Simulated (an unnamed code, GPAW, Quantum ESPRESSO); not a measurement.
# Angle-resolved view of bilayer GaSe, part 6 of 7

Wanted: the bands by layer, the work function or ionisation potential, and valence spectra of bilayer GaSe.

From the literature, measured:
- Band energy, valence band maximum against Fermi level, 3 tetralayers: -1.3 eV (ARPES, 60 eV photons; MBE grown on bilayer graphene; 300 K; relative to Fermi level, so depends on doping and band alignment with the graphene substrate). “Tunable Quasiparticle Band Gap in Few Layer GaSe/graphene Van der Waals Heterostructures”, 2017, arxiv:1707.01288.

unnamed code, Quantum ESPRESSO 7.5 and GPAW 26.7.0; DFT, PBE, plane-wave PAW, default files, scalar-relativistic (the session's first sound run).

So far. Step 4 (Layer-resolved bands, DOS and potential): The largest force component on a free atom is 0.083 eV/Å. The relaxation held a dispersion term that this run leaves out, so the two needn't agree; the term doesn't enter the levels. Step 6 (With spin–orbit coupling): The path shows an indirect gap of 1.67 eV (valence top between K and Γ, conduction bottom at Γ). The least direct gap is 1.70 eV.

## (10) Quantum ESPRESSO: bands

Level of this step: DFT, PBE, plane waves, ultrasoft GBRV pseudopotentials, scalar-relativistic (Quantum ESPRESSO).

The bands are solved at chosen points on the fixed potential, and their plane-wave coefficients give each state's share by layer.

bands.in reads:

```
&control
  calculation = 'bands'
  prefix = 'pes'
  outdir = './tmp'
  pseudo_dir = './pp'
  verbosity = 'high'
/
&system
  ibrav = 0
  nat = 8
  ntyp = 2
  ecutwfc = 40.0
  ecutrho = 200.0
  occupations = 'smearing'
  nbnd = 62
  smearing = 'fd'
  degauss = 0.00147
/
&electrons
  conv_thr = 4.8e-08
  mixing_beta = 0.3
  electron_maxstep = 120
  mixing_mode = 'local-TF'
  diago_full_acc = .true.
/
ATOMIC_SPECIES
Se 78.9710 se_pbe_v1.uspp.F.UPF
Ga 69.7230 ga_pbe_v1.4.uspp.F.UPF
CELL_PARAMETERS angstrom
 3.742000000 0.000000000 0.000000000
 -1.871000000 3.240667061 0.000000000
 0.000000000 0.000000000 27.735200000
ATOMIC_POSITIONS crystal
Se 0.333333333 0.666666667 0.731311617
Ga 0.666666667 0.333333333 0.688227336
Ga 0.666666667 0.333333333 0.600159644
Se 0.333333333 0.666666667 0.557194590
Se 0.666666667 0.333333333 0.442805410
Ga 0.333333333 0.666666667 0.399840356
Ga 0.333333333 0.666666667 0.311772664
Se 0.666666667 0.333333333 0.268688383
K_POINTS crystal
48
 0.33333333 0.33333333 0.00000000 1
 0.31666667 0.31666667 0.00000000 1
 0.30000000 0.30000000 0.00000000 1
 0.28333333 0.28333333 0.00000000 1
 0.26666667 0.26666667 0.00000000 1
 0.25000000 0.25000000 0.00000000 1
 ! [... 40 more points ...]
 0.36666667 0.26666667 0.00000000 1
 0.35000000 0.30000000 0.00000000 1
```

Launch:

```bash
$ OMP_NUM_THREADS=1 mpirun -n 8 pw.x -nk 8 -in bands.in > bands.out
```

Log:

```text
[banner, memory and clock lines left out]
Program PWSCF v.7.5 starts

          URL

     Atomic positions and unit cell read from directory:
     ./tmp/pes.save/

     Message from routine setup:
     using ibrav=0 with symmetry is DISCOURAGED, use correct ibrav instead

     G-vector sticks info

     bravais-lattice index     =            0
     lattice parameter (alat)  =       7.0714  a.u.
     unit-cell volume          =    2269.6877 (a.u.)^3
     number of atoms/cell      =            8
     number of atomic types    =            2
     number of electrons       =       100.00
     number of Kohn-Sham states=           62
     kinetic-energy cutoff     =      40.0000  Ry
     charge density cutoff     =     200.0000  Ry
     Exchange-correlation=  SLA  PW   PBX  PBC
                           (   1   4   3   4   0   0   0)

     celldm(1)=   7.071355  celldm(2)=   0.000000  celldm(3)=   0.000000
     celldm(4)=   0.000000  celldm(5)=   0.000000  celldm(6)=   0.000000

     crystal axes: (cart. coord. in units of alat)
               a(1) = (   1.000000   0.000000   0.000000 )
               a(2) = (  -0.500000   0.866025   0.000000 )
               a(3) = (   0.000000   0.000000   7.411865 )

     reciprocal axes: (cart. coord. in units 2 pi/alat)
               b(1) = (  1.000000  0.577350 -0.000000 )
               b(2) = (  0.000000  1.154701  0.000000 )
               b(3) = (  0.000000 -0.000000  0.134919 )

     PseudoPot. # 1 for Se read from file:
     ./pp/se_pbe_v1.uspp.F.UPF
     Pseudo is Ultrasoft + core correction, Zval =  6.0
     Generated by new atomic code, or converted to UPF format
     Using radial grid of  877 points,  6 beta functions with:
                l(1) =   0
                l(2) =   0
                l(3) =   1
                l(4) =   1
                l(5) =   2
                l(6) =   2
     Q(r) pseudized with  8 coefficients,  rinner =    1.300   1.300   1.300
                                                       1.300   1.300

     PseudoPot. # 2 for Ga read from file:
     ./pp/ga_pbe_v1.4.uspp.F.UPF
     Pseudo is Ultrasoft + core correction, Zval = 19.0
     Generated by new atomic code, or converted to UPF format
     Using radial grid of  871 points,  6 beta functions with:
                l(1) =   0
                l(2) =   0
                l(3) =   1
                l(4) =   1
                l(5) =   2
                l(6) =   2
     Q(r) pseudized with  8 coefficients,  rinner =    1.250   1.250   1.250
                                                       1.250   1.250

     atomic species   valence    mass     pseudopotential
     Se                6.00    78.97100     Se( 1.00)
     Ga               19.00    69.72300     Ga( 1.00)

     12 Sym. Ops., with inversion, found

                                    s                        frac. trans.

      isym =  1     identity

 cryst.   s( 1) = (     1          0          0      )
                  (     0          1          0      )
                  (     0          0          1      )

 cart.    s( 1) = (  1.0000000  0.0000000  0.0000000 )
                  (  0.0000000  1.0000000  0.0000000 )
                  (  0.0000000  0.0000000  1.0000000 )

      isym =  2     180 deg rotation - cart. axis [1,0,0]

 cryst.   s( 2) = (     1          0          0      )
                  (    -1         -1          0      )
                  (     0          0         -1      )

 cart.    s( 2) = (  1.0000000  0.0000000  0.0000000 )
                  (  0.0000000 -1.0000000  0.0000000 )
                  (  0.0000000  0.0000000 -1.0000000 )

      isym =  3     120 deg rotation - cryst. axis [0,0,1]

 cryst.   s( 3) = (     0          1          0      )
                  (    -1         -1          0      )
                  (     0          0          1      )

 cart.    s( 3) = ( -0.5000000 -0.8660254  0.0000000 )
                  (  0.8660254 -0.5000000  0.0000000 )
                  (  0.0000000  0.0000000  1.0000000 )

      isym =  4     120 deg rotation - cryst. axis [0,0,-1]

 cryst.   s( 4) = (    -1         -1          0      )
                  (     1          0          0      )
                  (     0          0          1      )

 cart.    s( 4) = ( -0.5000000  0.8660254  0.0000000 )
                  ( -0.8660254 -0.5000000  0.0000000 )
                  (  0.0000000  0.0000000  1.0000000 )

      isym =  5     180 deg rotation - cryst. axis [0,1,0]

 cryst.   s( 5) = (    -1         -1          0      )
[...]
cart.    s( 5) = ( -0.5000000 -0.8660254  0.0000000 )
[...]
isym =  6     180 deg rotation - cryst. axis [1,1,0]

 cryst.   s( 6) = (     0          1          0      )
[...]
cart.    s( 6) = ( -0.5000000  0.8660254  0.0000000 )
[...]
isym =  7     inversion

 cryst.   s( 7) = (    -1          0          0      )
[...]
cart.    s( 7) = ( -1.0000000  0.0000000  0.0000000 )
[...]
isym =  8     inv. 180 deg rotation - cart. axis [1,0,0]

 cryst.   s( 8) = (    -1          0          0      )
[...]
cart.    s( 8) = ( -1.0000000  0.0000000  0.0000000 )
[...]
isym =  9     inv. 120 deg rotation - cryst. axis [0,0,1]

 cryst.   s( 9) = (     0         -1          0      )
[...]
cart.    s( 9) = (  0.5000000  0.8660254  0.0000000 )
[...]
isym = 10     inv. 120 deg rotation - cryst. axis [0,0,-1]

 cryst.   s(10) = (     1          1          0      )
[...]
cart.    s(10) = (  0.5000000 -0.8660254  0.0000000 )
[...]
isym = 11     inv. 180 deg rotation - cryst. axis [0,1,0]

 cryst.   s(11) = (     1          1          0      )
                  (     0         -1          0      )
                  (     0          0          1      )

 cart.    s(11) = (  0.5000000  0.8660254  0.0000000 )
                  (  0.8660254 -0.5000000  0.0000000 )
                  (  0.0000000  0.0000000  1.0000000 )

      isym = 12     inv. 180 deg rotation - cryst. axis [1,1,0]

 cryst.   s(12) = (     0         -1          0      )
                  (    -1          0          0      )
                  (     0          0          1      )

 cart.    s(12) = (  0.5000000 -0.8660254  0.0000000 )
                  ( -0.8660254 -0.5000000  0.0000000 )
                  (  0.0000000  0.0000000  1.0000000 )

   Cartesian axes

     site n.     atom                  positions (alat units)
         1        Se     tau(   1) = (  -0.0000000   0.5773503   5.4203832  )
[...]
k(   12) = (   0.1500000   0.2598076   0.0000000), wk =   0.0416667
        k(   13) = (   0.1333333   0.2309401   0.0000000), wk =   0.0416667
        k(   14) = (   0.1166667   0.2020726   0.0000000), wk =   0.0416667
        k(   15) = (   0.1000000   0.1732051   0.0000000), wk =   0.0416667
        k(   16) = (   0.0833333   0.1443376   0.0000000), wk =   0.0416667
[...]
cryst. coord.
[...]
k(   41) = (   0.4666667   0.0666667   0.0000000), wk =   0.0416667
        k(   42) = (   0.4500000   0.1000000   0.0000000), wk =   0.0416667
        k(   43) = (   0.4333333   0.1333333   0.0000000), wk =   0.0416667
        k(   44) = (   0.4166667   0.1666667   0.0000000), wk =   0.0416667
        k(   45) = (   0.4000000   0.2000000   0.0000000), wk =   0.0416667
        k(   46) = (   0.3833333   0.2333333   0.0000000), wk =   0.0416667
        k(   47) = (   0.3666667   0.2666667   0.0000000), wk =   0.0416667
        k(   48) = (   0.3500000   0.3000000   0.0000000), wk =   0.0416667

     Dense  grid:   108331 G-vectors     FFT dimensions: (  32,  32, 240)

     Smooth grid:    77677 G-vectors     FFT dimensions: (  30,  30, 216)

     The potential is recalculated from file :
     ./tmp/pes.save/charge-density

     negative rho (up, down):  4.614E-04 0.000E+00
     Starting wfcs are   64 randomized atomic wfcs

     Band Structure Calculation
     Davidson diagonalization with overlap

     Computing kpt #:     1  of     6 on this pool

     Computing kpt #:     2  of     6 on this pool

     Computing kpt #:     3  of     6 on this pool

     Computing kpt #:     4  of     6 on this pool

     Computing kpt #:     5  of     6 on this pool

     Computing kpt #:     6  of     6 on this pool

     ethr =  4.80E-11,  avg # of iterations = 67.2

     End of band structure calculation

          k = 0.3333 0.5774 0.0000 (  9741 PWs)   bands (ev):

   -92.6994 -92.6993 -92.6993 -92.6992 -92.6824 -92.6824 -92.6824 -92.6823
   -92.6584 -92.6584 -92.6355 -92.6355 -13.3689 -13.3689 -13.2890 -13.2890
   -13.2417 -13.2417 -13.1638 -13.1636 -13.0868 -13.0868 -13.0623 -13.0623
   -13.0397 -13.0397 -12.9640 -12.9640 -12.9613 -12.9611 -12.8180 -12.8180
   -10.6624 -10.6624 -10.5673 -10.5673  -5.5215  -5.5215  -4.5298  -4.5298
    -2.9021  -2.7716  -2.4861  -2.3602  -1.1711  -1.1711  -0.6347  -0.6347
    -0.2947  -0.2947   3.3815   3.6980   4.3708   4.3708   5.7067   5.7067
     6.1312   6.8507   7.9210   7.9210   9.2756   9.2756

          k = 0.3167 0.5485 0.0000 (  9751 PWs)   bands (ev):

   -92.6994 -92.6993 -92.6993 -92.6993 -92.6824 -92.6824 -92.6823 -92.6823
   -92.6584 -92.6584 -92.6355 -92.6355 -13.3690 -13.3684 -13.2889 -13.2885
   -13.2418 -13.2417 -13.1635 -13.1633 -13.0872 -13.0872 -13.0620 -13.0620
   -13.0397 -13.0397 -12.9658 -12.9657 -12.9595 -12.9594 -12.8181 -12.8181
   -10.6792 -10.6629 -10.5775 -10.5720  -5.5268  -5.5136  -4.5358  -4.5213
    -2.8736  -2.7438  -2.4553  -2.3299  -1.3022  -1.0963  -0.6824  -0.5680
    -0.2938  -0.2806   3.4066   3.7186   4.3284   4.4018   5.6348   5.7568
     6.1607   6.8664   7.8484   7.8804   9.0538   9.2380

          k = 0.3000 0.5196 0.0000 (  9751 PWs)   bands (ev):

   -92.6994 -92.6994 -92.6993 -92.6993 -92.6824 -92.6824 -92.6823 -92.6823
   -92.6584 -92.6584 -92.6356 -92.6355 -13.3685 -13.3674 -13.2879 -13.2871
[...]
6.2407   6.9085   7.7170   7.7542   8.8128   9.0404

          k = 0.2833 0.4907 0.0000 (  9727 PWs)   bands (ev):

[...]
6.3552   6.9632   7.5656   7.5930   8.5546   8.8142

          k = 0.2667 0.4619 0.0000 (  9717 PWs)   bands (ev):

[...]
6.4876   7.0127   7.4148   7.4236   8.2731   8.5729

          k = 0.2500 0.4330 0.0000 (  9697 PWs)   bands (ev):

[...]
6.6231   7.0380   7.2596   7.2764   7.9780   8.3239

          k = 0.2333 0.4041 0.0000 (  9711 PWs)   bands (ev):

[...]
6.7492   7.0188   7.1101   7.1667   7.6851   8.0740

          k = 0.2167 0.3753 0.0000 (  9705 PWs)   bands (ev):

[...]
6.8458   6.9419   6.9954   7.1055   7.4061   7.8317

          k = 0.2000 0.3464 0.0000 (  9695 PWs)   bands (ev):

[...]
6.8119   6.8433   7.0223   7.0716   7.1488   7.6076

          k = 0.1833 0.3175 0.0000 (  9681 PWs)   bands (ev):

[...]
6.7183   6.7535   6.9189   7.0454   7.1291   7.4172

          k = 0.1667 0.2887 0.0000 (  9665 PWs)   bands (ev):

[...]
6.6380   6.6836   6.7256   7.0057   7.2404   7.2920

          k = 0.1500 0.2598 0.0000 (  9667 PWs)   bands (ev):

[...]
6.5762   6.5819   6.6333   6.9277   7.2647   7.2948

          k = 0.1333 0.2309 0.0000 (  9669 PWs)   bands (ev):

[...]
6.4796   6.5463   6.5918   6.8354   7.1843   7.3015

          k = 0.1167 0.2021 0.0000 (  9639 PWs)   bands (ev):

[...]
6.4377   6.5090   6.5456   6.7474   7.0349   7.2607

          k = 0.1000 0.1732 0.0000 (  9651 PWs)   bands (ev):

[...]
6.4345   6.4451   6.4678   6.6784   6.9119   7.1485

          k = 0.0833 0.1443 0.0000 (  9671 PWs)   bands (ev):

[...]
6.3238   6.3334   6.4614   6.6486   6.8492   7.0837

[...]
k = 0.4667 0.3464 0.0000 (  9736 PWs)   bands (ev):

[...]
5.6838   5.6906   6.2972   6.3191   8.2162   8.4660

          k = 0.4500 0.3753 0.0000 (  9730 PWs)   bands (ev):

[...]
5.7859   5.8107   6.1789   6.3332   8.1450   8.3554

          k = 0.4333 0.4041 0.0000 (  9721 PWs)   bands (ev):

[...]
6.0027   6.0611   6.2358   6.4288   7.8730   8.4396

          k = 0.4167 0.4330 0.0000 (  9749 PWs)   bands (ev):

[...]
6.3020   6.4022   6.5072   6.5442   7.7381   8.2176

          k = 0.4000 0.4619 0.0000 (  9751 PWs)   bands (ev):

[...]
6.4790   6.7058   6.7510   6.8986   7.8614   8.1114

          k = 0.3833 0.4907 0.0000 (  9749 PWs)   bands (ev):

[...]
6.3831   6.8717   7.1539   7.3175   8.2239   8.2248

          k = 0.3667 0.5196 0.0000 (  9747 PWs)   bands (ev):

[...]
-0.2774  -0.2730   3.4824   3.7691   4.2460   4.4071   5.5907   5.7555
     6.2546   6.8933   7.5379   7.6695   8.5533   8.7009

          k = 0.3500 0.5485 0.0000 (  9749 PWs)   bands (ev):

   -92.6994 -92.6994 -92.6993 -92.6993 -92.6824 -92.6824 -92.6824 -92.6823
   -92.6584 -92.6584 -92.6355 -92.6355 -13.3690 -13.3685 -13.2889 -13.2886
   -13.2418 -13.2417 -13.1635 -13.1633 -13.0873 -13.0873 -13.0619 -13.0619
   -13.0396 -13.0396 -12.9659 -12.9658 -12.9594 -12.9593 -12.8181 -12.8181
   -10.6774 -10.6624 -10.5763 -10.5712  -5.5287  -5.5164  -4.5392  -4.5249
    -2.8727  -2.7434  -2.4532  -2.3277  -1.2860  -1.1007  -0.6820  -0.5745
    -0.2966  -0.2829   3.4072   3.7175   4.3216   4.4006   5.6470   5.7475
     6.1629   6.8654   7.8123   7.8771   8.9611   9.1515

     XML data file, pseudopotentials, collected wavefunctions

```

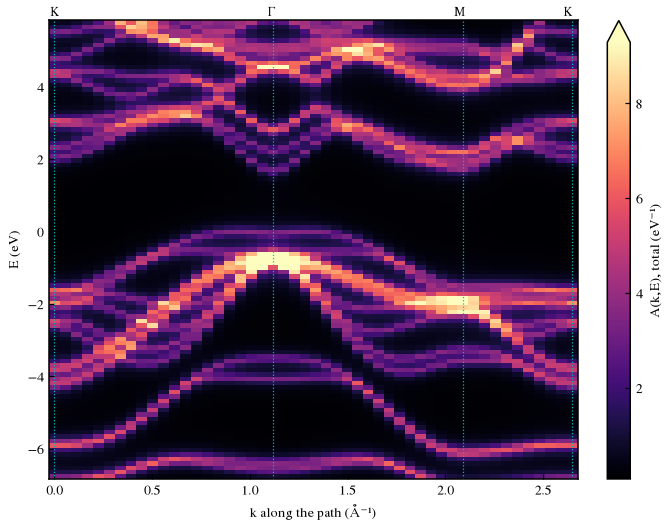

A(k,E), total over k along the path and E. Zero: valence-band maximum.

Peaks of A(k,E) at the labelled points: for each region the eleven nearest the zero at most, each over 6 % of that point's highest, and the highest may be left out; weight and spread sum the levels within three half widths or 0.3 eV, so near peaks share levels. Peaks of the spectral function, the first 40 of 96 rows:

| point | weight on | E (eV) | A (1/eV) | weight near the peak | rms spread of levels (eV) |
| --- | --- | --- | --- | --- | --- |
| K | total | -4.15 | 5.032 | 2 | 0.065 |
| K | total | -3.81 | 5.126 | 2 | 0.063 |
| K | total | -2.51 | 6.693 | 2 | 0 |
| K | total | -1.99 | 7.095 | 2 | 0 |
| K | total | -1.65 | 6.987 | 2 | 0 |
| K | total | 2.03 | 3.567 | 1 | 0 |
| K | total | 2.35 | 3.652 | 1 | 0 |
| K | total | 3.03 | 6.495 | 2 | 0 |
| K | total | 4.35 | 6.58 | 2 | 0 |
| K | total | 4.79 | 3.608 | 1 | 0 |
| K | total | 5.51 | 3.348 | 1 | 0 |
| K | top | -4.13 | 1.28 | 0.792 | 0.17 |
| K | top | -3.83 | 1.546 | 0.857 | 0.165 |
| K | top | -2.51 | 1.312 | 0.38 | 0 |
| K | top | -1.99 | 2.271 | 0.665 | 0 |
| K | top | -1.65 | 1.639 | 0.454 | 0 |
| K | top | 2.03 | 0.785 | 0.214 | 0 |
| K | top | 2.35 | 0.98 | 0.274 | 0 |
| K | top | 3.03 | 1.605 | 0.494 | 0 |
| K | top | 4.35 | 1.663 | 0.505 | 0 |
| K | top | 4.79 | 0.954 | 0.266 | 0 |
| K | top | 5.51 | 0.825 | 0.246 | 0 |
| K | middle | -4.23 | 2.201 | 0.833 | 0.062 |
| K | middle | -3.73 | 1.95 | 0.713 | 0.06 |
| K | middle | -2.51 | 2.486 | 0.758 | 0 |
| K | middle | -1.99 | 1.368 | 0.346 | 0 |
| K | middle | -1.65 | 2.338 | 0.695 | 0 |
| K | middle | 2.03 | 0.785 | 0.224 | 0 |
| K | middle | 2.35 | 0.612 | 0.156 | 0 |
| K | middle | 3.03 | 1.836 | 0.569 | 0 |
| K | middle | 4.35 | 1.312 | 0.392 | 0 |
| K | middle | 4.79 | 1.02 | 0.292 | 0 |
| K | middle | 5.51 | 0.771 | 0.226 | 0 |
| Γ | total | -4.07 | 3.319 | 1 | 0 |
| Γ | total | -3.51 | 3.323 | 1 | 0 |
| Γ | total | -0.73 | 18.58 | 9 | 0.084 |
| Γ | total | -0.05 | 3.81 | 1 | 0 |
| Γ | total | 1.67 | 3.41 | 1 | 0 |
| Γ | total | 2.23 | 3.542 | 1 | 0 |
| Γ | total | 2.81 | 6.188 | 2 | 0.025 |

Levels are drawn here with a half width of 0.1 eV, so heights of A(k,E) don't compare between steps with other widths.

(Part 6 of 7 ends here.)

[Logs are printed without paths, hosts, clocks, repeated set-up lines and the standing remarks that a program may print on its own settings, such as how far it seeks lower states.]

[Hosts, paths, dates, database ids (printed as entryN), source tags and the programs' standing remarks are cut or masked in the printed files.]

[Maps of the electrostatic potential energy from the unnamed code leave out the sawtooth potential of an applied field or a dipole correction, so their vacuum need not be flat; work functions include it.]
